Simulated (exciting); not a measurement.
## Core excitons at the Br K edge of RbBr

Wanted: the near-edge spectrum and the bound core excitons at the Br K edge of RbBr.

Program: exciting sodium. Level of theory: X-ray absorption, core-level Bethe-Salpeter equation, exchange and statically screened direct term, Tamm-Dancoff, all-electron LAPW+lo LDA. Results are calculated unless marked as measured.

The database entry behind the starting cell differs from later determinations by our own check (about 0.5 % short), so it need not match the best structure at ambient conditions.

## (1) Starting point

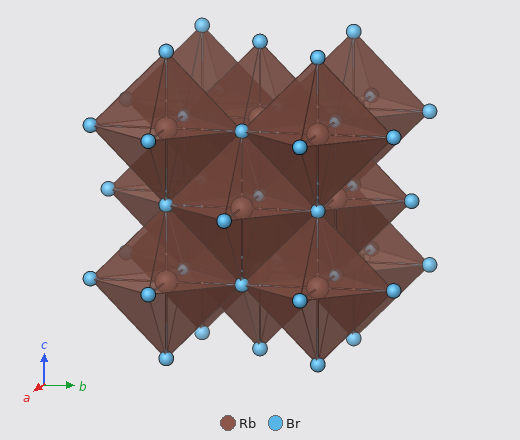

The cell as given, slightly off an axis (rubidium brown, bromine blue). This picture shows the conventional cell, with its axes. Some periodic images of atoms are drawn too.

Structure file:

```xyz
2
Lattice="0.0000 3.4270 3.4270 3.4270 0.0000 3.4270 3.4270 3.4270 0.0000" Properties=species:S:1:pos:R:3 pbc="T T T"
Rb    0.0000    0.0000    0.0000
Br    3.4270    3.4270    3.4270
```

Differences between curves are given as r.m.s. difference over r.m.s. height.

## (2) The self-consistent potential

The species files are the program's own, with muffin-tin radii set in the input.

Input file input.xml:

```
<input>
  <title>RbBr</title>
  <structure speciespath="." autormt="false" epslat="1.0e-5">
    <crystal>
      <basevect>0.0000000000 6.4760914279 6.4760914279</basevect>
      <basevect>6.4760914279 0.0000000000 6.4760914279</basevect>
      <basevect>6.4760914279 6.4760914279 0.0000000000</basevect>
    </crystal>
    <species speciesfile="Rb.xml" rmt="2.464">
      <atom coord="0.0000000000 0.0000000000 0.0000000000"/>
    </species>
    <species speciesfile="Br.xml" rmt="2.300">
      <atom coord="0.5000000000 0.5000000000 0.5000000000"/>
    </species>
  </structure>
  <groundstate do="fromscratch" xctype="LDA_PW" ngridk="3 3 3" rgkmax="7" gmaxvr="14" nempty="8" swidth="0.001" maxscl="100" epsengy="1e-5"/>
</input>
```

The run is started by

```bash
OMP_NUM_THREADS=1 mpirun -n 4 exciting
```

Numbers of over 12 decimals in the logs are rounded to 6 here.

The log of the run:

```text
EXCITING SODIUM started
********************************************************************************
* Ground-state run starting from atomic densities                              *
********************************************************************************
+ Starting initialization                                                      +
 Lattice vectors (cartesian) :
      0.0000000000      6.4760914279      6.4760914279
      6.4760914279      0.0000000000      6.4760914279
      6.4760914279      6.4760914279      0.0000000000
 Reciprocal lattice vectors (cartesian) :
     -0.4851062850      0.4851062850      0.4851062850
      0.4851062850     -0.4851062850      0.4851062850
      0.4851062850      0.4851062850     -0.4851062850
 Unit cell volume                           :     543.2114428124
 Brillouin zone volume                      :       0.4566365763
 Species :    1 (Rb)
     parameters loaded from                 :    Rb.xml
     name                                   :    rubidium
     nuclear charge                         :     -37.00000000
     electronic charge                      :      37.00000000
     atomic mass                            :  155798.26850000
     muffin-tin radius                      :       2.46400000
     # of radial points in muffin-tin       :     400
     atomic positions (lattice) :
       1 :   0.00000000  0.00000000  0.00000000
 Species :    2 (Br)
     parameters loaded from                 :    Br.xml
     name                                   :    bromine
     nuclear charge                         :     -35.00000000
     electronic charge                      :      35.00000000
     atomic mass                            :  145656.08150000
     muffin-tin radius                      :       2.30000000
     # of radial points in muffin-tin       :     350
     atomic positions (lattice) :
       1 :   0.50000000  0.50000000  0.50000000
 Total number of atoms per unit cell        :       2
 Spin treatment                             :    spin-unpolarised
 Number of Bravais lattice symmetries       :      48
 Number of crystal symmetries               :      48
 k-point grid                               :       3    3    3
 Total number of k-points                   :       4
 k-point set is reduced with crystal symmetries
 R^MT_min * |G+k|_max (rgkmax)              :       7.00000000
 Species with R^MT_min                      :       2 (Br)
 Maximum |G+k| for APW functions            :       3.04347826
 Maximum |G| for potential and density      :      14.00000000
 G-vector grid sizes                        :      45    45    45
 Total number of G-vectors                  :   25125
 Maximum angular momentum used for
     APW functions                          :       8
     computing H and O matrix elements      :       8
     potential and density                  :       8
     inner part of muffin-tin               :       2
 Total nuclear charge                       :     -72.00000000
 Total electronic charge                    :      72.00000000
 Total core charge                          :      46.00000000
 Total valence charge                       :      26.00000000
 Number of empty states                     :       8
 Total number of valence states             :      22
 Maximum Hamiltonian size                   :     282
 Maximum number of plane-waves              :     259
 Total number of local-orbitals             :      23
 Exchange-correlation type                  :       3
     Perdew-Wang, Phys. Rev. B 45, 13244 (1992)
 Smearing scheme                            :    Gaussian
 Smearing width                             :       0.00100000
 Using multisecant Broyden potential mixing
+ Ending initialization                                                        +
********************************************************************************
* Groundstate module started                                                   *
********************************************************************************
 Output level for this task is set to normal
+ Self-consistent loop started                                                 +
 Density and potential initialised from atomic data
+ SCF iteration number :    1                                                  +
 Total energy                               :     -5584.03193798
 _______________________________________________________________
 Fermi energy                               :         0.02848655
 Kinetic energy                             :      5727.99234903
 Coulomb energy                             :    -11125.67316358
 Exchange energy                            :      -179.79391268
 Correlation energy                         :        -6.55721075
 DOS at Fermi energy (states/Ha/cell)       :         0.00000000
 Electron charges :
     core                                   :        46.00000000
     core leakage                           :         0.00024574
     valence                                :        26.00000000
     interstitial                           :         3.46339134
     charge in muffin-tin spheres :
                  atom     1    Rb          :        35.13167419
                  atom     2    Br          :        33.40493447
     total charge in muffin-tins            :        68.53660866
     total charge                           :        72.00000000
 Estimated fundamental gap                  :         0.17083827
        valence-band maximum at    1      0.0000  0.0000  0.0000
     conduction-band minimum at    1      0.0000  0.0000  0.0000
[... further iterations ...]
| Convergence targets achieved. Performing final SCF iteration                 +
 Total energy                               :     -5581.44348390
 _______________________________________________________________
 Fermi energy                               :         0.04853461
 Kinetic energy                             :      5729.93772408
 Coulomb energy                             :    -11125.10645903
 Exchange energy                            :      -179.72127241
 Correlation energy                         :        -6.55347654
 DOS at Fermi energy (states/Ha/cell)       :         0.00000000
 Electron charges :
     core                                   :        46.00000000
     core leakage                           :         0.00024466
     valence                                :        26.00000000
     interstitial                           :         3.60627499
     charge in muffin-tin spheres :
                  atom     1    Rb          :        35.17194749
                  atom     2    Br          :        33.22177752
     total charge in muffin-tins            :        68.39372501
     total charge                           :        72.00000000
 Estimated fundamental gap                  :         0.14513190
        valence-band maximum at    1      0.0000  0.0000  0.0000
     conduction-band minimum at    1      0.0000  0.0000  0.0000
+ Self-consistent loop stopped                                                 +
 STATE.OUT is written
********************************************************************************
* Groundstate module stopped                                                   *
********************************************************************************
 Total time spent (seconds)                 :        26.77
- CAUTION! Warnings have been written in file WARNING.OUT !                    -
| EXCITING SODIUM stopped                                                      =
```

The job ended after 28 s (4 MPI ranks of Intel Xeon at 2.70GHz, shared host).

The warnings file holds hints only, no warning.

The mesh shows a gap of 3.95 eV. Core levels (Dirac, from the valence top):

```tsv
atom	level	energy (eV)
Br	2s1/2	-1721.0
Br	2p1/2	-1550.4
Br	2p3/2	-1503.0
Br	3s1/2	-228.4
Br	3p1/2	-169.1
Br	3p3/2	-162.2
```

## (3) A richer basis for the empty states

Each species file gets more local orbitals, built from u and its energy derivative at 0.15 Ha and u at 0.9 Ha.

input.xml is that of step 2.

Input file SPECIES.xml, added lines:

```
<lo l="L">  <!-- L = 0, 1, 2 -->
  <wf matchingOrder="0" trialEnergy="0.1500" searchE="false"/>
  <wf matchingOrder="1" trialEnergy="0.1500" searchE="false"/>
  <wf matchingOrder="0" trialEnergy="0.9000" searchE="false"/>
</lo>
```

The run is started by

```bash
OMP_NUM_THREADS=1 mpirun -n 4 exciting
```

The log of the run:

```text
EXCITING SODIUM started
********************************************************************************
* Ground-state run starting from atomic densities                              *
********************************************************************************
+ Starting initialization                                                      +
[... lattice and species ...]
 Spin treatment                             :    spin-unpolarised
 Number of Bravais lattice symmetries       :      48
[...]
+ Self-consistent loop stopped                                                 +
 STATE.OUT is written
********************************************************************************
* Groundstate module stopped                                                   *
********************************************************************************
 Total time spent (seconds)                 :        17.92
- CAUTION! Warnings have been written in file WARNING.OUT !                    -
| EXCITING SODIUM stopped                                                      =
[key lines of the parts left out:]
Total energy                               :     -5581.44372845
Fermi energy                               :         0.04864520
```

The job ended after 20 s (4 MPI ranks).

Against the first ground state the total energy moves by -3 meV an atom and the gap by 0.00 eV.

## (4) Screening, kernels and BSE for Br atom 2

The absorber has 6 Rb at 3.43 Å (octahedral, site symmetry m-3m).

input.xml, as its differences from that of step 3:

```diff
@@ -15,3 +15,20 @@
   </structure>
-  <groundstate do="fromscratch" xctype="LDA_PW" ngridk="3 3 3" rgkmax="7" gmaxvr="14" nempty="8" swidth="0.001" maxscl="100" epsengy="1e-5"/>
+  <groundstate do="skip" xctype="LDA_PW" ngridk="3 3 3" rgkmax="7" gmaxvr="14" nempty="8" swidth="0.001" maxscl="100" epsengy="1e-5"/>
+  <xs xstype="BSE" ngridk="4 4 4" ngridq="4 4 4" vkloff="0.097 0.273 0.493" rgkmax="7" nempty="38" gqmax="3" lmaxapwwf="5" lmaxemat="2" broad="0.04630" tevout="true">
+    <energywindow intv="487.834 489.451" points="439"/>
+    <screening screentype="full" nempty="61"/>
+    <BSE xas="true" xasspecies="2" xasatom="1" xasedge="K" bsetype="singlet" nstlxas="1 34"/>
+    <qpointset>
+      <qpoint>0 0 0</qpoint>
+    </qpointset>
+    <plan>
+      <doonly task="xsgeneigvec"/>
+      <doonly task="writepmatxs"/>
+      <doonly task="scrgeneigvec"/>
+      <doonly task="scrwritepmat"/>
+      <doonly task="screen"/>
+      <doonly task="scrcoulint"/>
+      <doonly task="exccoulint"/>
+    </plan>
+  </xs>
 </input>
```

Input file input.xml for the last start (plan only):

```
  <plan>
    <doonly task="bse"/>
  </plan>
```

The run is started by

```bash
OMP_NUM_THREADS=1 mpirun -n 4 exciting
OMP_NUM_THREADS=4 exciting
```

The log of the run:

```text
| EXCITING SODIUM started for task xsgeneigvec ( 301)                          =
One-shot GS runs for BSE calculations
One-shot GS runs for k+qmt/2 grids
Info(xsgeneigvec): Generating eigenvectors for Q-point      1
Info(xsgeneigvec): Generation of eigenvectors finished
| EXCITING SODIUM started for task writepmatxs ( 320)                          =
Info(writepmatxs): Momentum matrix elements finished
| EXCITING SODIUM started for task scrgeneigvec ( 401)                         =
One-shot GS runs for BSE calculations
One-shot GS runs for k+qmt/2 grids
Info(xsgeneigvec): Generating eigenvectors for Q-point      1
Using screening GS parameters.
Info(xsgeneigvec): Generation of eigenvectors finished
| EXCITING SODIUM started for task scrwritepmat ( 420)                         =
Info(writepmatxs): Momentum matrix elements finished
Info(scrwritepmat): Momentum matrix elements for screening finished
| EXCITING SODIUM started for task screen ( 430)                               =
Info(screenlauncher): Calculating screening for unshifted q-grid.
Info(screenlauncher): Number of q points:       8
Info(screenlauncher): lowest (partially)  unoccupied state:     14
Info(screenlauncher): highest (partially) occupied state  :     13
Info(screenlauncher): number of occupied states considered:   13
Info(screenlauncher): number of unoccupied states considered:   62
Info(screenlauncher): Starting loop over q-points
Info(screenlauncher): Screening for unshifted q-grid finished
Info(screenlauncher): Screening finished
| EXCITING SODIUM started for task scrcoulint ( 440)                           =
Info(scrcoulintlauncher): Setting up screened Coulomb interaction matrix W.
Info(scrcoulintlauncher): Using momentum transfer vectors from list :   1 to  1
Info(scrcoulintlauncher): Calculating screened Coulomb interaction matrix W
Info(scrcoulintlauncher): Momentum transfer list index: iqmt=  1
Info(scrcoulintlauncher): Momentum transfer: vqmtl=   0.000   0.000   0.000
Info(scrcoulintlauncher): Calculating RR block of W
Info(scrcoulint): Inspecting occupations...
Info(setranges_modxs): Number of non-reduced k-points:       64
Info(setranges_modxs): Number of states considered:       52
Info(setranges_modxs): Number of (partially) occupied states:       18
Info(setranges_modxs): Highest (partially) occupied states:       13
Info(setranges_modxs): Number of (partially) unoccupied states:       39
Info(setranges_modxs): Lowest (partially) unoccupied states:       14
Info(scrcoulint): Selecting transitions...
Info(select_transitions): Inspecting transitions in the  band interval:
  lowest occupied state:   1
  highest occupied state:   2
  lowest unoccupied state:  14
  highest unoccupied state:  47
  Opening gap with a scissor of:      0.000/H      0.000/eV
Info(select_transitions): Number of participating transitions:    4352
Info(scrcoulint): Size of file SCCLI will be about     0.143318 GB
Info(scrcoulint): Using q-grid
Info(scrcoulint): Number of reduced q-points:      8
Info(scrcoulint): Number of non-reduced q-points:     64
Info(scrcoulint): Calculating W(G1,G2,qr) fourier coefficients
Info(scrcoulint): Calculating W matrix elements
Info(scrcoulintlauncher): Screened coulomb interaction finished for iqmt=   1
| EXCITING SODIUM started for task exccoulint ( 441)                           =
Info(exccoulintlauncher): Setting up exchange interaction matrix V.
Info(exccoulintlauncher): Using momentum transfer vectors from list :   1 to  1
Info(exccoulintlauncher):Calculating exchange interaction matrix V
Info(exccoulintlauncher): Momentum transfer list index: iqmt=  1
Info(exccoulintlauncher): Momentum transfer: vqmtl=   0.000   0.000   0.000
Info(exccoulintlauncher): Calculating RR block of V
Info(exccoulint): Inspecting occupations...
Info(setranges_modxs): Number of non-reduced k-points:       64
Info(setranges_modxs): Number of states considered:       52
Info(setranges_modxs): Number of (partially) occupied states:       18
Info(setranges_modxs): Highest (partially) occupied states:       13
Info(setranges_modxs): Number of (partially) unoccupied states:       39
Info(setranges_modxs): Lowest (partially) unoccupied states:       14
Info(exccoulint): Selecting transitions...
Info(select_transitions): Inspecting transitions in the  band interval:
  lowest occupied state:   1
  highest occupied state:   2
  lowest unoccupied state:  14
  highest unoccupied state:  47
  Opening gap with a scissor of:      0.000/H      0.000/eV
Info(select_transitions): Number of participating transitions:    4352
Info(exccoulint): Size of file EXCLI will be about     0.143318 GB
Info(exccoulint): Generating plane wave matrix elements for momentum transfer iqmt=   1
  Timing (in seconds)	   :    1030.909
Info(exccoulint): Generating V matrix elements
Info(exccoulint): Zeroing Coulomb potential at G+qmt index:  1
Info(exccoulintlauncher): Exchange interaction finished for iqmt=   1
| EXCITING SODIUM started for task bse ( 445)                                  =
Info(bselauncher): Init time:    0.876899
Info(bselauncher): Setting up and diagonalizing BSE Hamiltonian.
Info(bselauncher): Using momentum transfer vectors from list :   1 to  1
Info(bselauncher): Distributing qmt-points over   1 processes.
Info(bselauncher): BSE type: singlet
Info(bselauncher): Momentum transfer list index: iqmt=  1
Info(bselauncher): Momentum transfer: vqmtl=   0.000   0.000   0.000
Info(bse): Inspecting occupations...
Info(setranges_modxs): Number of non-reduced k-points:       64
Info(setranges_modxs): Number of states considered:       52
Info(setranges_modxs): Number of (partially) occupied states:       18
Info(setranges_modxs): Highest (partially) occupied states:       13
Info(setranges_modxs): Number of (partially) unoccupied states:       39
Info(setranges_modxs): Lowest (partially) unoccupied states:       14
Info(select_transitions): Inspecting transitions in the  band interval:
  lowest occupied state:   1
  highest occupied state:   2
  lowest unoccupied state:  14
  highest unoccupied state:  47
  Opening gap with a scissor of:      0.000/H      0.000/eV
Info(select_transitions): Number of participating transitions:    4352
Info(bse): Selecting transitions...
Info(bse):bsegap (eV): 13286.921647
Info(bse): Assembling BSE matrix
  RR/RA blocks of global BSE-Hamiltonian:
  Size of the Hamiltonian:    4352
  Number of k-points:      64
  Distributing matrix to   1 processes
  Local matrix shape   4352 x  4352
Info(bse): max local RAM needed for BSE matrices ~     0.282227 GB
Info(setup_bse_block): Setting up RR part of hamiltonian
Info(setup_bse_block): Singlet spin state
Info(bse): Diagonalizing RR Hamiltonian (TDA)
Info(bse): Invoking Lapack routine ZHEEVR
      4352 eigen solutions found in the interval:
         i1=       1 i2=    4352
Info(bse): Writing excition energies and oscillator strengths to text file.
Info(makespectrum_dist): Making spectrum using formula for coupling with time reversed AR basis.
Info(makespectrum_dist): Using formalism for vanishing momentum transfer.
Info(writederived): Writing quantities derived from the macroscopic dielectric function.
Info(bselauncher): Spectrum finished for iqmt=  1
Info(bselauncher): All done for BSE type singlet
```

The job ended after 28 min (4 MPI ranks).

Wall time by task: xsgeneigvec 7.9 s, writepmatxs 10 s, scrgeneigvec 4.6 s, scrwritepmat 4.2 s, screen 86 s, scrcoulint 6.6 min, exccoulint 17 min, bse 1.7 min.

The Br K spectrum of Br atom 2 (energy from the Kohn–Sham onset, core level to the lowest empty state found on the meshes used, 13286.63 eV; the ground-state mesh sets it, and the shifted mesh has its lowest transition 0.30 eV above it; Im ε scaled to the maximum of the singlet run; cut below the end of the band set):

```tsv
E (eV)	Im ε
-9.0	0.03
-8.0	0.04
-7.0	0.04
-6.0	0.05
-5.0	0.07
-4.0	0.10
-3.0	0.15
-2.0	0.24
-1.0	0.45
0.0	0.84
1.0	0.98
2.0	0.81
3.0	0.78
4.0	0.75
5.0	0.65
6.0	0.53
7.0	0.41
8.0	0.40
9.0	0.47
10.0	0.47
11.0	0.45
12.0	0.44
13.0	0.42
14.0	0.39
15.0	0.39
16.0	0.40
17.0	0.41
18.0	0.40
19.0	0.37
20.0	0.30
21.0	0.28
22.0	0.27
```

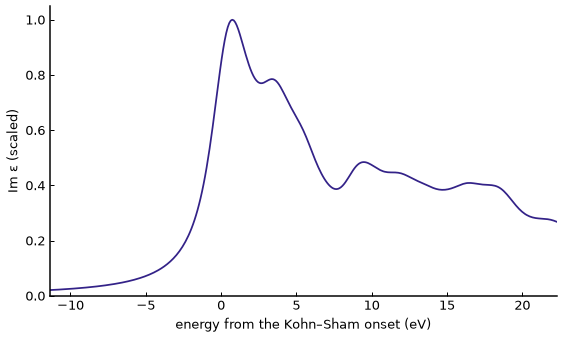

The Br K edge of Br atom 2.

Maxima (height): 0.7 eV (1.00), 3.3 eV (0.79), 9.5 eV (0.48) and 16.5 eV (0.41).

The Hamiltonian has 4352 rows. The lowest groups of eigenvalues and the brightest ones, on the scale above (the program counts from the shifted mesh's onset, 0.30 eV higher). Core spinors bring spin-forbidden partners, so dark means forbidden by spin or by symmetry, and the shifted mesh splits states that symmetry would keep together:

```tsv
energy (eV)	states within 10 meV	relative strength
-1.101	2	7.8e-4
-0.335	2	0.24
-0.074	2	0.47
0.034	2	0.69
0.154	2	0.49
0.194	2	0.047
0.330	2	0.71
0.424	2	0.88
0.556	2	0.87
0.623	2	1.00
```

[end of part 1 of 2]

[Banner, clock and machine lines of the logs are left out without a mark of their own.]

[Logs are printed without paths, hosts, clocks, repeated set-up lines and the standing remarks that a program may print on its own settings, such as how far it seeks lower states.]

[Hosts, paths, dates, database ids (printed as entryN), source tags and the programs' standing remarks are cut or masked in the printed files.]
